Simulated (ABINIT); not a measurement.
# TaS2 (R3m): zone-centre phonons, part 2 of 3

Which modes does TaS2 (R3m) have at the zone centre?

ABINIT 10.8.3; DFT LDA, scalar-relativistic, plane waves, PseudoDojo norm-conserving pseudopotentials.

So far. Step 3 (Relaxing the cell and atoms): The volume changes by -10.7 % in this run and stands -10.7 % from the first cell. The relaxed cell has a = 3.267, c = 17.708 Å (conventional setting).

**5. Linear response at Γ**

At q = 0 one unit cell holds all displacements. The response is solved for single atoms along the cell's directions, and symmetry skips those that follow from others. The crystal is treated as a metal, which screens a static field, so no field response is asked.

Input file dfpt_gamma.abi:

```

# common to the responses
getwfk_filepath "gso_WFK"
kptopt 2
nqpt 1
qpt 0.0 0.0 0.0
asr 0
chneut 0

# displacements
rfphon 1
rfatpol 1 3
rfdir 1 1 1
tolvrs 1.0d-10
prtwf 0

# basis, mesh and filling
ecut 25.0
ngkpt 9 9 9
nshiftk 1
shiftk 0.0 0.0 0.0
istwfk *1
occopt 7
tsmear 0.01
nband 20
nstep 100
diemac 1000000.0
prtebands 0
prtgsr 0
useylm 1

# cell and atoms
acell 11.71015878 11.71015878 11.71015878
rprim 
    0.2635758315 0.1521755774 0.9525599061
    -0.2635758315 0.1521755774 0.9525599061
    0.0 -0.3043511545 0.9525599061
ntypat 2
znucl 73 16
natom 3
typat 1 2 2
xred 
    0.8333701198 0.8333701198 0.8333701198
    0.4123063421 0.4123063421 0.4123063421
    0.5873235381 0.5873235381 0.5873235381
pp_dirpath "./pseudo"
pseudos "Ta.upf, S.upf"
```

The run is started by

```sh
> OMP_NUM_THREADS=1 mpirun -n 16 abinit dfpt_gamma.abi > dfpt_gamma.log
```

dfpt_gamma.abo, the main output file:

```text
[banners, grids, parts of the stress and lines that vanish by symmetry left out]
- input  file    -> dfpt_gamma.abi
- output file    -> dfpt_gamma.abo
- root for input  files -> dfpt_gammai
- root for output files -> dfpt_gammao

 Symmetries : space group R3 m (#160); Bravais hR (rhombohedral)
================================================================================
 Values of the parameters that define the memory need of the present run (RF).
     intxc =       0      iscf =       7    lmnmax =      32     lnmax =       8
     mgfft =      54  mpssoang =       4    mqgrid =    3001     natom =       3
  nloc_mem =       1    nspden =       1   nspinor =       1    nsppol =       1
      nsym =       6    n1xccc =    2501    ntypat =       2    occopt =       7
   xclevel =       1
-    mband =          20        mffmem =           1         mkmem =          23
-   mkqmem =          23        mk1mem =          23           mpw =        2211
      nfft =      157464          nkpt =         365
- my_mband =          20
================================================================================
================================================================================

--------------------------------------------------------------------------------
------------- Echo of variables that govern the present computation ------------
--------------------------------------------------------------------------------
-
- outvars: echo of selected default values
-   iomode0 =  0 , fftalg0 =312 , wfoptalg0 =  0
-
- outvars: echo of global parameters not present in the input file
-  max_nthreads =    1
-
 -outvars: echo values of preprocessed input variables
 [... echo left out ...]
================================================================================

 chkinp: Checking input parameters for consistency.

[...]
== DATASET  1 ==================================================================
-   mpi_nproc: 16, omp_nthreads: 1 (-1 if OMP is not activated)

--- !DatasetInfo
iteration_state: {dtset: 1, }
dimensions: {natom: 3, nkpt: 365, mband: 20, nsppol: 1, nspinor: 1, nspden: 1, mpw: 2211, }
cutoff_energies: {ecut:  25.0, pawecutdg:  -1.0, }
electrons: {nelect:   2.50000000E+01, charge:   0.00000000E+00, occopt:   7.00000000E+00, tsmear:   1.00000000E-02, }
meta: {optdriver: 1, rfphon: 1, }
...

 mkfilename: getwfk from: gso_WFK

 Real(R)+Recip(G) space primitive vectors, cartesian coordinates (Bohr,Bohr^-1):
 R(1)=  3.0865148  1.7820002 11.1546277  G(1)=  0.1619950  0.0935279  0.0298830
 R(2)= -3.0865148  1.7820002 11.1546277  G(2)= -0.1619950  0.0935279  0.0298830
 R(3)=  0.0000000 -3.5640003 11.1546277  G(3)=  0.0000000 -0.1870557  0.0298830
 Unit cell volume ucvol=  3.6811409E+02 bohr^3
 Angles (23,13,12)=  3.05646913E+01  3.05646913E+01  3.05646913E+01 degrees
 setup1 : take into account q-point for computing boxcut.

 getcut: wavevector=  0.0000  0.0000  0.0000  ngfft=  54  54  54
         ecut(hartree)=     25.000   => boxcut(ratio)=   2.04924

--- Pseudopotential description ------------------------------------------------
- pspini: atom type   1  psp file is ./pseudo/Ta.upf

- pspini: atom type   2  psp file is ./pseudo/S.upf

   9.73645070E+02                                ecore*ucvol(ha*bohr**3)
--------------------------------------------------------------------------------

 ==>  initialize data related to q vector <==

 The list of irreducible perturbations for this q vector is:
    1)    idir= 1    ipert=   1
    2)    idir= 1    ipert=   2
    3)    idir= 1    ipert=   3

[...]
The perturbation idir=   2  ipert=   1 is
 symmetric of a previously calculated perturbation.
 So, its SCF calculation is not needed.

 The perturbation idir=   3  ipert=   1 is
 symmetric of a previously calculated perturbation.
 So, its SCF calculation is not needed.

 The perturbation idir=   2  ipert=   2 is
 symmetric of a previously calculated perturbation.
 So, its SCF calculation is not needed.

 The perturbation idir=   3  ipert=   2 is
 symmetric of a previously calculated perturbation.
 So, its SCF calculation is not needed.

 The perturbation idir=   2  ipert=   3 is
 symmetric of a previously calculated perturbation.
 So, its SCF calculation is not needed.

 The perturbation idir=   3  ipert=   3 is
 symmetric of a previously calculated perturbation.
 So, its SCF calculation is not needed.

--------------------------------------------------------------------------------
 Perturbation wavevector (in red.coord.)   0.000000  0.000000  0.000000
 Perturbation : displacement of atom   1   along direction   1
 Found     2 symmetries that leave the perturbation invariant.

[...]
dfpt_looppert : total number of electrons, from k and k+q
  fully or partially occupied states are    2.500000E+01 and    2.500000E+01.
 Initialisation of the first-order wave-functions :
  ireadwf=   0

--- !BeginCycle
iteration_state: {dtset: 1, }
solver: {iscf: 7, nstep: 100, nline: 4, wfoptalg: 0, }
tolerances: {tolvrs: 1.00E-10, }
...

     iter   2DEtotal(Ha)        deltaE(Ha) residm    vres2
-ETOT  1   33.329414294788     -6.688E+03 1.029E+01 1.703E+04
 ETOT  2   29.946804313351     -3.383E+00 4.282E-01 7.142E+02
 ETOT  3   29.873452872720     -7.335E-02 3.853E-03 5.727E+02
 ETOT  4   29.839725373197     -3.373E-02 5.274E-04 4.915E+01
 ETOT  5   29.836656069884     -3.069E-03 4.895E-05 6.244E+00
[...]
At SCF step   13       vres2   =  3.35E-12 < tolvrs=  1.00E-10 =>converged.
[...]
Mean square residual over all n,k,spin=   38.574E-17; max=  59.607E-15

 Thirteen components of 2nd-order total energy (hartree) are
 1,2,3: 0th-order hamiltonian combined with 1st-order wavefunctions
     kin0=   3.56726547E+03 eigvalue=   5.78432786E+02  local=  -2.52905202E+03
 4,5,6: 1st-order hamiltonian combined with 1st and 0th-order wfs
 loc psp =  -9.70016260E+03  Hartree=   2.54650379E+03     xc=  -3.36337646E+02
 note that "loc psp" includes a xc core correction that could be resolved
 7,8,9: eventually, occupation + non-local contributions
    edocc=   1.03808008E+03     enl0=   1.82628849E+03   enl1=  -3.68219931E+03
 1-9 gives the relaxation energy (to be shifted if some occ is /=2.0)
   erelax=  -6.69118096E+03
 10,11,12 Non-relaxation  contributions : frozen-wavefunctions and Ewald
 fr.local=   4.36213325E+03 fr.nonlo=   1.85238468E+03  Ewald=   3.47543012E+02
 13,14 Frozen wf xc core corrections (1) and (2)
 frxc 1  =  -6.03254897E+02  frxc 2 =   7.62211005E+02
 Resulting in :
 2DEtotal=    0.2983609222E+02 Ha. Also 2DEtotal=    0.811881429601E+03 eV
    (2DErelax=   -6.6911809551E+03 Ha. 2DEnonrelax=    6.7210170473E+03 Ha)
    (  non-var. 2DEtotal :    2.9836092288E+01 Ha)

[...]
Perturbation wavevector (in red.coord.)   0.000000  0.000000  0.000000
 Perturbation : displacement of atom   2   along direction   1
 Found     2 symmetries that leave the perturbation invariant.

[...]
dfpt_looppert : total number of electrons, from k and k+q
  fully or partially occupied states are    2.500000E+01 and    2.500000E+01.
 Initialisation of the first-order wave-functions :
  ireadwf=   0

--- !BeginCycle
iteration_state: {dtset: 1, }
solver: {iscf: 7, nstep: 100, nline: 4, wfoptalg: 0, }
tolerances: {tolvrs: 1.00E-10, }
...

     iter   2DEtotal(Ha)        deltaE(Ha) residm    vres2
-ETOT  1   25.238918785825     -1.081E+03 2.453E+00 7.404E+04
[...]
At SCF step   13       vres2   =  1.05E-11 < tolvrs=  1.00E-10 =>converged.
[...]
Mean square residual over all n,k,spin=   14.666E-16; max=  40.839E-14

 Thirteen components of 2nd-order total energy (hartree) are
 1,2,3: 0th-order hamiltonian combined with 1st-order wavefunctions
     kin0=   9.01629143E+02 eigvalue=  -3.88629627E+01  local=  -6.12587305E+02
 4,5,6: 1st-order hamiltonian combined with 1st and 0th-order wfs
 loc psp =  -9.00959716E+02  Hartree=   3.48735045E+02     xc=  -6.92822639E+01
 note that "loc psp" includes a xc core correction that could be resolved
 7,8,9: eventually, occupation + non-local contributions
    edocc=   5.64468277E+01     enl0=   5.00176323E+02   enl1=  -1.27154990E+03
 1-9 gives the relaxation energy (to be shifted if some occ is /=2.0)
   erelax=  -1.08625481E+03
 10,11,12 Non-relaxation  contributions : frozen-wavefunctions and Ewald
 fr.local=   1.42458191E+02 fr.nonlo=   6.57020318E+02  Ewald=   3.27730388E+02
 13,14 Frozen wf xc core corrections (1) and (2)
 frxc 1  =  -1.13415080E+02  frxc 2 =   9.22453228E+01
 Resulting in :
 2DEtotal=    0.1978433345E+02 Ha. Also 2DEtotal=    0.538359139158E+03 eV
    (2DErelax=   -1.0862548065E+03 Ha. 2DEnonrelax=    1.1060391400E+03 Ha)
    (  non-var. 2DEtotal :    1.9784333318E+01 Ha)

[...]
Perturbation wavevector (in red.coord.)   0.000000  0.000000  0.000000
 Perturbation : displacement of atom   3   along direction   1
 Found     2 symmetries that leave the perturbation invariant.

--------------------------------------------------------------------------------

--------------------------------------------------------------------------------

 dfpt_looppert : total number of electrons, from k and k+q
  fully or partially occupied states are    2.500000E+01 and    2.500000E+01.
 Initialisation of the first-order wave-functions :
  ireadwf=   0

--- !BeginCycle
iteration_state: {dtset: 1, }
solver: {iscf: 7, nstep: 100, nline: 4, wfoptalg: 0, }
tolerances: {tolvrs: 1.00E-10, }
...

     iter   2DEtotal(Ha)        deltaE(Ha) residm    vres2
-ETOT  1   26.007454059648     -1.081E+03 2.096E+00 8.132E+04
[...]
ETOT 12   20.021127083311      5.912E-12 7.309E-12 1.845E-10
 ETOT 13   20.021127083315      4.093E-12 7.654E-13 6.686E-12

 At SCF step   13       vres2   =  6.69E-12 < tolvrs=  1.00E-10 =>converged.
[...]
Mean square residual over all n,k,spin=   20.442E-16; max=  76.538E-14

 Thirteen components of 2nd-order total energy (hartree) are
 1,2,3: 0th-order hamiltonian combined with 1st-order wavefunctions
     kin0=   8.96148402E+02 eigvalue=  -3.77511576E+01  local=  -6.07611994E+02
 4,5,6: 1st-order hamiltonian combined with 1st and 0th-order wfs
 loc psp =  -9.04660188E+02  Hartree=   3.49212132E+02     xc=  -6.92696234E+01
 note that "loc psp" includes a xc core correction that could be resolved
 7,8,9: eventually, occupation + non-local contributions
    edocc=   5.84574234E+01     enl0=   4.97495267E+02   enl1=  -1.26870071E+03
 1-9 gives the relaxation energy (to be shifted if some occ is /=2.0)
   erelax=  -1.08668045E+03
 10,11,12 Non-relaxation  contributions : frozen-wavefunctions and Ewald
 fr.local=   1.43588215E+02 fr.nonlo=   6.57726845E+02  Ewald=   3.26571383E+02
 13,14 Frozen wf xc core corrections (1) and (2)
 frxc 1  =  -1.13404499E+02  frxc 2 =   9.22196326E+01
 Resulting in :
 2DEtotal=    0.2002112708E+02 Ha. Also 2DEtotal=    0.544802622144E+03 eV
    (2DErelax=   -1.0866804496E+03 Ha. 2DEnonrelax=    1.1067015766E+03 Ha)
    (  non-var. 2DEtotal :    2.0021127216E+01 Ha)

[...]
---- first-order wavefunction calculations are completed ----

 ==> Compute Derivative Database <==

 [... matrices left out ...]
  Phonon wavevector (reduced coordinates) :  0.00000  0.00000  0.00000
 Phonon energies in Hartree :
  -3.935174E-06 -3.935173E-06 -1.473183E-06  1.066076E-03  1.066076E-03
   1.351677E-03  1.351677E-03  1.609710E-03  1.818324E-03
 Phonon frequencies in cm-1    :
- -8.636709E-01 -8.636706E-01 -3.233263E-01  2.339767E+02  2.339767E+02
-  2.966589E+02  2.966589E+02  3.532905E+02  3.990759E+02

== END DATASET(S) ==============================================================
================================================================================

 -outvars: echo values of variables after computation
            acell      1.1710158780E+01  1.1710158780E+01  1.1710158780E+01 Bohr
           etotal      2.0021127083E+01
            fcart      0.0000000000E+00  0.0000000000E+00  0.0000000000E+00
           strten      0.0000000000E+00  0.0000000000E+00  0.0000000000E+00
================================================================================
```

Wall time 3.4 min (16 MPI ranks of Arm Neoverse V1, shared host).

Read from the output:

| Property | Result |
| --- | --- |
| largest acoustic frequency at the zone centre before the sum rule | -0.86 cm⁻¹ |
| highest optical zone-centre mode (no LO-TO term) | 399.1 cm⁻¹ |
| lowest optical zone-centre mode | 234.0 cm⁻¹ |

The acoustic modes at Γ come out as far as 0.9 cm⁻¹ from zero, where they should vanish, a small numerical error.

**6. Zone-centre analysis**

anaddb reads the merged derivatives and imposes the acoustic sum rule.

Input file anaddb.abi:

```
ddb_filepath "gamma_DDB"
output_file "anaddb.abo"
outdata_prefix "anaddb"
asr 1
chneut 1
enunit 2
eivec 1
nph1l 1
qph1l 0.0 0.0 0.0 1.0
```

Input file mrgddb.in:

```
gamma_DDB
merged
2
dfpt_gammao_DDB
gso_DDB
```

The run is started by

```sh
> mrgddb < mrgddb.in > mrgddb.log
> OMP_NUM_THREADS=1 anaddb anaddb.abi > anaddb.log
```

anaddb.abo, the main output file:

```text
-outvars_anaddb: echo values of input variables ----------------------

 Miscellaneous information :
      enunit         2
       eivec         1
         asr         1
 First list of wavevector (reduced coord.) :
       nph1l         1
       qph1l
                     0.00000000E+00  0.00000000E+00  0.00000000E+00    1.000E+00

================================================================================

 read the DDB information and perform some checks

  ==== Info on the Cryst% object ====
 Real(R)+Recip(G) space primitive vectors, cartesian coordinates (Bohr,Bohr^-1):
 R(1)=  3.0865148  1.7820002 11.1546277  G(1)=  0.1619950  0.0935279  0.0298830
 R(2)= -3.0865148  1.7820002 11.1546277  G(2)= -0.1619950  0.0935279  0.0298830
 R(3)=  0.0000000 -3.5640003 11.1546277  G(3)=  0.0000000 -0.1870557  0.0298830
 Unit cell volume ucvol=  3.6811409E+02 bohr^3
 Angles (23,13,12)=  3.05646913E+01  3.05646913E+01  3.05646913E+01 degrees
 Time-reversal symmetry is present
 Reduced atomic positions [iatom, xred, symbol]:
    1)    0.8333701  0.8333701  0.8333701  Ta
    2)    0.4123063  0.4123063  0.4123063   S
    3)    0.5873235  0.5873235  0.5873235   S

 DDB file with 3 blocks has been read.

================================================================================

 Treat the first list of vectors

  Phonon wavevector (reduced coordinates) :  0.00000  0.00000  0.00000
 Phonon energies in Hartree :
   0.000000E+00  0.000000E+00  0.000000E+00  1.066084E-03  1.066084E-03
   1.351683E-03  1.351683E-03  1.609706E-03  1.818318E-03
 Phonon energies in meV     :
-  0.000000E+00  0.000000E+00  0.000000E+00  2.900962E+01  2.900962E+01
-  3.678118E+01  3.678118E+01  4.380234E+01  4.947895E+01
 Phonon frequencies in cm-1    :
-  0.000000E+00  0.000000E+00  0.000000E+00  2.339784E+02  2.339784E+02
-  2.966602E+02  2.966602E+02  3.532897E+02  3.990747E+02
 Phonon frequencies in Thz     :
-  0.000000E+00  0.000000E+00  0.000000E+00  7.014495E+00  7.014495E+00
-  8.893649E+00  8.893649E+00  1.059136E+01  1.196396E+01
 Phonon energies in Kelvin  :
-  0.000000E+00  0.000000E+00  0.000000E+00  3.366427E+02  3.366427E+02
-  4.268278E+02  4.268278E+02  5.083051E+02  5.741794E+02

 Eigendisplacements
 (will be given, for each mode : in cartesian coordinates
   for each atom the real part of the displacement vector,
   then the imaginary part of the displacement vector - absolute values smaller than 1.0d-7 are set to zero)
  Mode number    1   Energy    0.000000E+00
 Attention : low frequency mode.
   (Could be unstable or acoustic mode)
-  1  0.00000000E+00  0.00000000E+00 -1.49611887E-03
-     0.00000000E+00  0.00000000E+00  0.00000000E+00
-  2  0.00000000E+00  0.00000000E+00 -1.49611887E-03
-     0.00000000E+00  0.00000000E+00  0.00000000E+00
-  3  0.00000000E+00  0.00000000E+00 -1.49611888E-03
-     0.00000000E+00  0.00000000E+00  0.00000000E+00
  Mode number    2   Energy    0.000000E+00
 Attention : low frequency mode.
   (Could be unstable or acoustic mode)
-  1  0.00000000E+00 -1.49611888E-03  0.00000000E+00
-     0.00000000E+00  0.00000000E+00  0.00000000E+00
-  2  0.00000000E+00 -1.49611879E-03  0.00000000E+00
-     0.00000000E+00  0.00000000E+00  0.00000000E+00
-  3  0.00000000E+00 -1.49611895E-03  0.00000000E+00
-     0.00000000E+00  0.00000000E+00  0.00000000E+00
  Mode number    3   Energy    0.000000E+00
 Attention : low frequency mode.
   (Could be unstable or acoustic mode)
-  1  1.49611888E-03  0.00000000E+00  0.00000000E+00
-     0.00000000E+00  0.00000000E+00  0.00000000E+00
-  2  1.49611879E-03  0.00000000E+00  0.00000000E+00
-     0.00000000E+00  0.00000000E+00  0.00000000E+00
-  3  1.49611895E-03  0.00000000E+00  0.00000000E+00
-     0.00000000E+00  0.00000000E+00  0.00000000E+00
  Mode number    4   Energy    1.066084E-03
-  1  0.00000000E+00  1.82992654E-06  0.00000000E+00
-     0.00000000E+00  0.00000000E+00  0.00000000E+00
-  2  0.00000000E+00 -2.92986541E-03  0.00000000E+00
-     0.00000000E+00  0.00000000E+00  0.00000000E+00
-  3  0.00000000E+00  2.91953884E-03  0.00000000E+00
-     0.00000000E+00  0.00000000E+00  0.00000000E+00
  Mode number    5   Energy    1.066084E-03
-  1  1.82992654E-06  0.00000000E+00  0.00000000E+00
-     0.00000000E+00  0.00000000E+00  0.00000000E+00
-  2 -2.92986541E-03  0.00000000E+00  0.00000000E+00
-     0.00000000E+00  0.00000000E+00  0.00000000E+00
-  3  2.91953884E-03  0.00000000E+00  0.00000000E+00
-     0.00000000E+00  0.00000000E+00  0.00000000E+00
  Mode number    6   Energy    1.351683E-03
-  1  0.00000000E+00  8.90688411E-04  0.00000000E+00
-     0.00000000E+00  0.00000000E+00  0.00000000E+00
-  2  0.00000000E+00 -2.50706093E-03  0.00000000E+00
-     0.00000000E+00  0.00000000E+00  0.00000000E+00
-  3  0.00000000E+00 -2.51907886E-03  0.00000000E+00
-     0.00000000E+00  0.00000000E+00  0.00000000E+00
  Mode number    7   Energy    1.351683E-03
-  1  8.90688411E-04  0.00000000E+00  0.00000000E+00
-     0.00000000E+00  0.00000000E+00  0.00000000E+00
-  2 -2.50706093E-03  0.00000000E+00  0.00000000E+00
-     0.00000000E+00  0.00000000E+00  0.00000000E+00
-  3 -2.51907886E-03  0.00000000E+00  0.00000000E+00
-     0.00000000E+00  0.00000000E+00  0.00000000E+00
  Mode number    8   Energy    1.609706E-03
;  1  0.00000000E+00  0.00000000E+00  8.90382321E-04
;     0.00000000E+00  0.00000000E+00  0.00000000E+00
;  2  0.00000000E+00  0.00000000E+00 -2.58911103E-03
;     0.00000000E+00  0.00000000E+00  0.00000000E+00
;  3  0.00000000E+00  0.00000000E+00 -2.43530147E-03
;     0.00000000E+00  0.00000000E+00  0.00000000E+00
  Mode number    9   Energy    1.818318E-03
;  1  0.00000000E+00  0.00000000E+00  2.34205719E-05
;     0.00000000E+00  0.00000000E+00  0.00000000E+00
;  2  0.00000000E+00  0.00000000E+00  2.85761608E-03
;     0.00000000E+00  0.00000000E+00  0.00000000E+00
;  3  0.00000000E+00  0.00000000E+00 -2.98977797E-03
;     0.00000000E+00  0.00000000E+00  0.00000000E+00

 Analysis of degeneracies and characters (maximum tolerance=1.00E-06 a.u.)
 For each vibration mode, or group of modes if degenerate,
 the characters are given for each symmetry operation (see the list in the log file).
 Symmetry characters of vibration mode #   1
       degenerate with vibration modes #   2 to    3
  3.0  1.0  0.0  1.0  0.0  1.0
 Symmetry characters of vibration mode #   4
        degenerate with vibration mode #   5
  2.0 -0.0 -1.0 -0.0 -1.0  0.0
 Symmetry characters of vibration mode #   6
        degenerate with vibration mode #   7
  2.0 -0.0 -1.0 -0.0 -1.0  0.0
 Symmetry characters of vibration mode #   8
  1.0  1.0  1.0  1.0  1.0  1.0
 Symmetry characters of vibration mode #   9
  1.0  1.0  1.0  1.0  1.0  1.0
-
```

Elapsed: 0.51 s, on 1 thread.

No LO-TO term; unit eigenvectors of the mass-weighted matrix, from anaddb's displacements. The modes at Γ (shares of kinetic energy by element, %):

```tsv
mode	frequency (cm⁻¹)	Ta %	S %
1	0.0	74	26
2	0.0	74	26
3	0.0	74	26
4	234.0	0	100
5	234.0	0	100
6	296.7	26	74
7	296.7	26	74
8	353.3	26	74
9	399.1	0	100
```

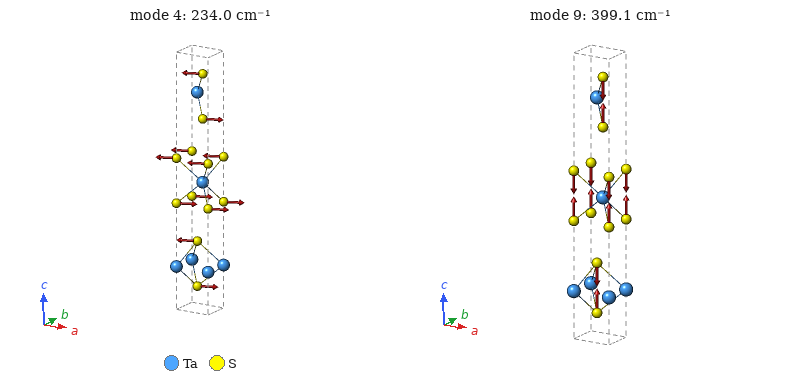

Displacement patterns of modes 4 and 9 at Γ; arrows are exaggerated. Bonds to atoms that aren't drawn are left out. Some periodic images of atoms are drawn too.

The rule moves no optical mode by more than 0.1 cm⁻¹.

(Continued in part 3 of 3.)

[Host names and launcher messages were left out of these logs when they were recorded.]

[Logs are printed without paths, hosts, clocks, repeated set-up lines and the standing remarks that a program may print on its own settings, such as how far it seeks lower states.]

[Hosts, paths, dates, database ids (printed as entryN), source tags and the programs' standing remarks are cut or masked in the printed files.]
